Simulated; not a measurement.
# BH₃Cl (doublet): trial inputs and their diagnosis at distance Cl1–H2 along a hydrogen transfer = 1.458 Å

2 inputs are run for BH₃Cl (doublet) as typed; the log has to tell whether the result can be used and what must change.

Method: the settings change from run to run; program: unnamed code, Gaussian basis.

15 further runs of the same task are left out: 9 for a known fault of the program, 4 that didn't finish, 2 set aside as unsound or not needed.

## (1) The system

The geometry derives from fragments relaxed apart (PBE0/def2-TZVP) and kept rigid, so it is no stationary point. A hydrogen atom is moved between rigid fragments.

5 atoms, charge 0, spin multiplicity 2.

Atoms are counted from 1 here; the program's logs count them from 0.

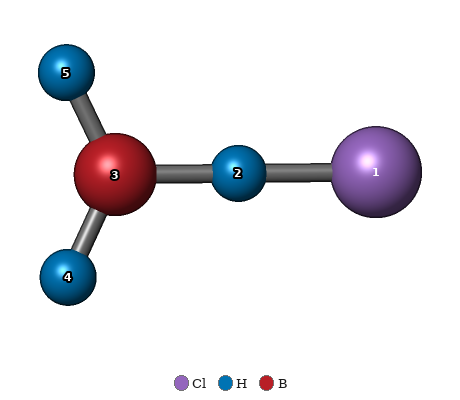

The geometry (chlorine purple, hydrogen blue, boron red); atoms are numbered from 1 in the order of the file.

## (2) Try 1

in.yaml

```yaml
crystal:
  periodic: [false, false, false]
  atoms:
    - {symbol: Cl, position_ang: [-0.769693, 0.000000, 0.000000]}
    - {symbol: H, position_ang: [0.688307, 0.000000, 0.000000]}
    - {symbol: B, position_ang: [1.993307, 0.000000, 0.000000]}
    - {symbol: H, position_ang: [2.502380, 0.000000, 1.077008]}
    - {symbol: H, position_ang: [2.502380, 0.000000, -1.077008]}
basis:
  gaussian: {orbitals: aug-cc-pVDZ}
magnetization: {spin_polarized: false, initial_magnetization: 1}
correlation: {active_space: {ras: {orbitals: [6, 1, 64], electrons: 13, max_holes: 2, max_particles: 2}, fixed_orbitals: true}}
output: {forces: true}
```

The run is started by

```console
dft run in.yaml --threads 1 --pin off --events-out ev --progress --plain --max-ram 2393MiB
```

Log:

```text
Functional definition: HF
  name "HF"
  cite "Fock, Z. Phys. 61, 126 (1930) doi:10.1007/BF01340294"
  parent pbe
  exchange = exact_x
  correlation = 0
747 factors; integrals over basis functions are off by at most 9.6e-4 eV
mean field evaluation 1: about -13219.0111 eV, gradient 1.2e1 eV
mean field evaluation 2: about -13219.0108 eV, gradient 1.2e1 eV
mean field evaluation 4: about -13219.9524 eV, gradient 1.7e0 eV
mean field evaluation 8: about -13219.9740 eV, gradient 5.2e-3 eV
mean field -13219.97397419 eV, -485.8250827314 hartree, gradient 2.2e-6 eV, S^2 0.750000; 0 other end points of the search recorded, 0 dependent functions left out
reference -13219.97397419 eV, -485.8250827314 hartree; 13, 12 occupied and 64, 65 virtual orbitals, 747 factors
Error: with vectors over 103123 determinants and the model space of their search the run needs 2.60 GiB of the host's memory, and 2.33 GiB are given
refused for memory
```

It took 1.8 s on 1 thread of Arm Neoverse V1, shared host.

What is wrong: The program refused it for memory. The method needs more than --max-ram allows. Cure: a smaller space or basis, or more memory.

## (3) Try 2

in.yaml

```yaml
crystal:
  periodic: [false, false, false]
  atoms:
    - {symbol: Cl, position_ang: [-0.769693, 0.000000, 0.000000]}
    - {symbol: H, position_ang: [0.688307, 0.000000, 0.000000]}
    - {symbol: B, position_ang: [1.993307, 0.000000, 0.000000]}
    - {symbol: H, position_ang: [2.502380, 0.000000, 1.077008]}
    - {symbol: H, position_ang: [2.502380, 0.000000, -1.077008]}
basis:
  gaussian: {orbitals: def2-SVP}
magnetization: {spin_polarized: false, initial_magnetization: 1}
correlation: {method: fic_mrcisd_q, electrons: all, active_space: {window: {electrons: 3, orbitals: 3}, states: [{multiplicity: 2, weights: [1, 1]}], root: 5}}
accuracy: high
```

The command is unchanged.

Log:

```text
Error: the active space averages no state 5, counted from zero
```

It took 0.03 s on 1 thread of Arm Neoverse V1, shared host.

**Diagnosis.** The run was refused. The root asked for lies beyond the states averaged. Cure: average more states or name a lower root.

## (4) How the runs ended

```
try                   level          ended                                               cause    time
  1        CISD/aug-cc-pVDZ  out of memory         the method needs more than --max-ram allows   1.8 s
  2  MRCISD+Q(3,3)/def2-SVP        refused  the root asked for lies beyond the states averaged  0.03 s
```

1 out of memory, 1 refused.
